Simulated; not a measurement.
**BClFHO (SMILES OB(F)Cl): single points off equilibrium**

Aim: energy, forces and dipole at a structure displaced at random from a GFN2-xTB minimum, from CCSD(T) and from density functionals.

Computed with an electronic-structure code, Gaussian basis. Level: single points in def2-TZVPP.

Cores are frozen in the correlated methods.

## Step 1: The starting structure

SMILES `OB(F)Cl`, 5 atoms, charge 0, spin multiplicity 1.

Atoms are counted from 1 here; the program's logs count them from 0.

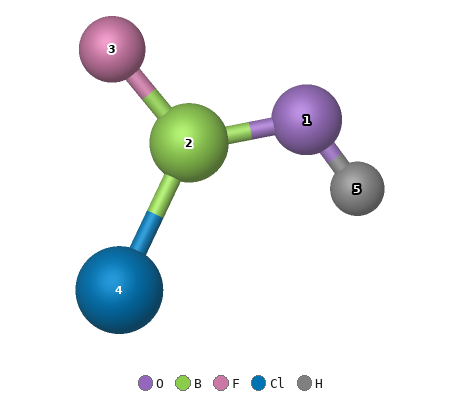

As it starts; oxygen purple, boron green, fluorine pink, chlorine blue, hydrogen grey; atoms are numbered from 1 in the order of the file.

Coordinates:

```xyz
5

O     0.5611    0.8395    0.3081
B     0.0487   -0.3684    0.0980
F     0.6076   -1.4213    0.7179
Cl   -1.3048   -0.7812   -1.0202
H     0.1183    1.5563   -0.1344
```

## Step 2: CCSD(T)/def2-TZVPP

Contents of run/in.yaml:

```yaml
crystal:
  periodic: [false, false, false]
  atoms:
    - {symbol: O, position_ang: [0.561100, 0.839500, 0.308100]}
    - {symbol: B, position_ang: [0.048700, -0.368400, 0.098000]}
    - {symbol: F, position_ang: [0.607600, -1.421300, 0.717900]}
    - {symbol: Cl, position_ang: [-1.304800, -0.781200, -1.020200]}
    - {symbol: H, position_ang: [0.118300, 1.556300, -0.134400]}
basis:
  gaussian: {orbitals: def2-TZVPP}
correlation: {method: ccsd_t}
output: {forces: true}
```

The command line of these runs was not kept.

Log (excerpt; [...] marks lines left out):

```text
Functional definition: HF
  name "HF"
  cite "Fock, Z. Phys. 61, 126 (1930) doi:10.1007/BF01340294"
  parent pbe
[...]
944 factors; integrals over basis functions are off by at most 7.0e-4 eV
[...]
mean field -17941.47785592 eV, -659.3371500346 hartree, gradient 1.9e-6 eV, S^2 0.000000; 0 other end points of the search recorded, 0 dependent functions left out
8 core orbitals not correlated: weight in the atoms' cores, before any rotation towards them, 1.000 or more for the frozen orbitals, at most 0.000 for the correlated occupied ones
reference -17941.47785592 eV, -659.3371500346 hartree; 12, 12 occupied and 129, 129 virtual orbitals, 944 factors
second order -20.90098539 eV of doubles, -0.00000000 eV of singles
cycle   1  -20.93809804 eV  change   -3.7e-2 eV  update   8.9e-2
[...]
cycle   9  -21.42534746 eV  change   -8.0e-6 eV  update   1.1e-5
perturbative correction -0.77039007 eV, -0.0283113130 hartree
[...]
Total energy: -17963.67359345 eV, -660.1528283440 hartree
Atom 0 at     0.561100     0.839500     0.308100 Å, force     0.270935     0.388055     0.315031 eV/Å
Atom 1 at     0.048700    -0.368400     0.098000 Å, force    -0.271607    -1.923420    -0.272054 eV/Å
Atom 2 at     0.607600    -1.421300     0.717900 Å, force    -0.308202     0.816498    -0.279805 eV/Å
Atom 3 at    -1.304800    -0.781200    -1.020200 Å, force     0.523241     0.479254     0.485504 eV/Å
Atom 4 at     0.118300     1.556300    -0.134400 Å, force    -0.214366     0.239613    -0.248677 eV/Å
Dipole moment:    -0.107431     0.432681    -0.127697 e Å
```

Run time: 46 s. Hardware: 4 threads, shared host; peak memory 1.8 GiB.

## Step 3: PBE0-D4/def2-TZVPP

run/in.yaml: that of step 2 with these lines changed.

```diff
@@ -10,3 +10,3 @@
   gaussian: {orbitals: def2-TZVPP}
-correlation: {method: ccsd_t}
-output: {forces: true}
+hamiltonian: {xc: pbe0, dispersion: d4}
+output: {forces: true, orbitals: {seedname: orbitals}}
```

The log in run was not kept; the run's report gives a total energy of -17976.474734 eV.

Run time: 0.85 s. Hardware: 4 threads, shared host; peak memory 0.29 GiB.

## Step 4: wB97M-V/def2-TZVPP

run/in.yaml: that of step 3 with these lines changed.

```diff
@@ -10,3 +10,3 @@
   gaussian: {orbitals: def2-TZVPP}
-hamiltonian: {xc: pbe0, dispersion: d4}
-output: {forces: true, orbitals: {seedname: orbitals}}
+hamiltonian: {xc: {name: wB97M-V}}
+output: {forces: true}
```

The log in run was not kept; the run's report gives a total energy of -17984.222295 eV.

Wall time 2.1 s (4 threads, shared host); peak memory 0.36 GiB.

## Step 5: r2SCAN-D4/def2-TZVPP

run/in.yaml: that of step 4 with these lines changed.

```diff
@@ -10,3 +10,3 @@
   gaussian: {orbitals: def2-TZVPP}
-hamiltonian: {xc: {name: wB97M-V}}
+hamiltonian: {xc: r2scan, dispersion: d4}
 output: {forces: true}
```

The log in run was not kept; the run's report gives a total energy of -17982.917275 eV.

Run time: 1 s. Hardware: 4 threads, shared host; peak memory 0.19 GiB.

## Step 6: PBE-D4/def2-TZVPP

run/in.yaml: that of step 5 with these lines changed.

```diff
@@ -10,3 +10,3 @@
   gaussian: {orbitals: def2-TZVPP}
-hamiltonian: {xc: r2scan, dispersion: d4}
+hamiltonian: {xc: pbe, dispersion: d4}
 output: {forces: true}
```

The log in run was not kept; the run's report gives a total energy of -17975.379866 eV.

Run time: 0.6 s. Hardware: 4 threads, shared host; peak memory 0.17 GiB.

## Step 7: wB97X-V/def2-TZVPP

run/in.yaml: that of step 6 with these lines changed.

```diff
@@ -10,3 +10,3 @@
   gaussian: {orbitals: def2-TZVPP}
-hamiltonian: {xc: pbe, dispersion: d4}
+hamiltonian: {xc: {name: wB97X-V}}
 output: {forces: true}
```

The log in run was not kept; the run's report gives a total energy of -17982.544945 eV.

Wall time 1.7 s (4 threads, shared host); peak memory 0.35 GiB.

## Step 8: BHLYP-D4/def2-TZVPP

run/in.yaml: that of step 7 with these lines changed.

```diff
@@ -10,3 +10,3 @@
   gaussian: {orbitals: def2-TZVPP}
-hamiltonian: {xc: {name: wB97X-V}}
+hamiltonian: {xc: {name: BHLYP}, dispersion: d4}
 output: {forces: true}
```

Log (excerpt; [...] marks lines left out):

```text
Functional definition: BHLYP
  name "BHLYP"
  cite "Becke, J. Chem. Phys. 98, 1372 (1993) doi:10.1063/1.464304"
  cite "Becke, Phys. Rev. A 38, 3098 (1988) doi:10.1103/PhysRevA.38.3098"
  cite "Lee, Yang & Parr, Phys. Rev. B 37, 785 (1988) doi:10.1103/PhysRevB.37.785"
[...]
964 factors; their error is unknown
[...]
mean field -17984.00319535 eV, -660.8999274340 hartree, gradient 2.9e-5 eV, S^2 0.000000; 0 other end points of the search recorded, 0 dependent functions left out
[...]
reference -17984.00333466 eV, -660.8999325534 hartree; 20, 20 occupied and 129, 129 virtual orbitals, 964 factors
Total energy: -17984.09998035 eV, -660.9034842171 hartree
Atom 0 at     0.561100     0.839500     0.308100 Å, force    -0.399135    -0.003968    -0.135251 eV/Å
Atom 1 at     0.048700    -0.368400     0.098000 Å, force     0.250892    -1.732948     0.096397 eV/Å
Atom 2 at     0.607600    -1.421300     0.717900 Å, force    -0.592387     1.291329    -0.583688 eV/Å
Atom 3 at    -1.304800    -0.781200    -1.020200 Å, force     0.665074     0.518737     0.604403 eV/Å
Atom 4 at     0.118300     1.556300    -0.134400 Å, force     0.075556    -0.073150     0.018139 eV/Å
Dipole moment:    -0.117680     0.444189    -0.135671 e Å
```

It took 0.8 s on 4 threads, shared host; peak memory 0.29 GiB.

## Step 9: The levels compared

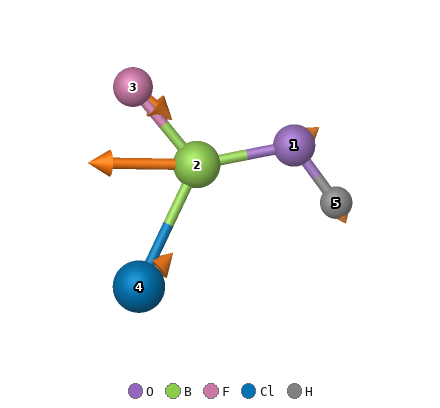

Forces at CCSD(T); the longest arrow is 1.96 eV/Å.

```
   method  RMS force component (eV/Å)  RMS error against CCSD(T) (eV/Å)  angle to CCSD(T) forces (°)  dipole (D)
  CCSD(T)                       0.628                         reference                    reference        2.23
  PBE0-D4                       0.596                             0.139                         12.7        2.24
  wB97M-V                       0.560                             0.097                          6.7        2.23
r2SCAN-D4                       0.580                             0.092                          7.4        2.21
   PBE-D4                       0.592                             0.228                         21.3        2.17
  wB97X-V                       0.583                             0.067                          4.8        2.23
 BHLYP-D4                       0.668                             0.359                         32.0        2.30
```

Energy less the free neutral atoms in their ground states at the same level (atoms from separate runs):

Differences are taken before rounding.

```
      method                    rung  energy less atoms (kJ/mol)  from CCSD(T) (kJ/mol)
      PBE-D4                     GGA                     -2195.2                 -124.5
   r2SCAN-D4                meta-GGA                     -2153.3                  -82.7
     PBE0-D4                  hybrid                     -2131.2                  -60.6
    BHLYP-D4                  hybrid                     -2030.1                  +40.5
     wB97X-V  range-separated hybrid                     -2127.0                  -56.3
     wB97M-V  range-separated hybrid                     -2144.1                  -73.4
Hartree-Fock            wavefunction                     -1577.2                 +493.4
         MP2            wavefunction                     -2172.4                 -101.7
        CCSD            wavefunction                     -2031.4                  +39.3
     CCSD(T)            wavefunction                     -2070.6                      0
```

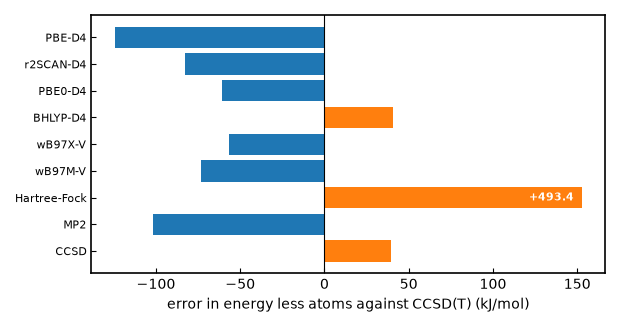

Deviations from CCSD(T), method by method. Bars with a number in them are cut short.

Cost and force error (times from a shared host):

```
   method    time  RMS force error (eV/Å)
  CCSD(T)    46 s                       0
  PBE0-D4  0.85 s                   0.139
  wB97M-V   2.1 s                   0.097
r2SCAN-D4     1 s                   0.092
   PBE-D4   0.6 s                   0.228
  wB97X-V   1.7 s                   0.067
 BHLYP-D4   0.8 s                   0.359
```

## Step 10: What came out

| quantity | value |
| --- | --- |
| energy less free atoms, CCSD(T)/def2-TZVPP | -2070.6 kJ/mol |
| RMS force component | 0.560 to 0.668 eV/Å over the methods |
| RMS force error | PBE0-D4 0.139, wB97M-V 0.097, r2SCAN-D4 0.092, PBE-D4 0.228, wB97X-V 0.067, BHLYP-D4 0.359 eV/Å |
| HOMO and LUMO, PBE0-D4 | -9.48 and 0.27 eV |
| T1 diagnostic | 0.012 |

In words: Against CCSD(T) the functionals' energies less atoms differ by -124.5 to +40.5 kJ/mol, PBE-D4 by -124.5 kJ/mol. A larger basis would deepen the CCSD(T) value, while the functionals are nearly converged already, so the order here is not reliable. For forces wB97X-V does best and BHLYP-D4 worst. Frozen-core CCSD(T) forces in triple zeta carry basis errors of their own, and this is one geometry, so small gaps rank nothing.
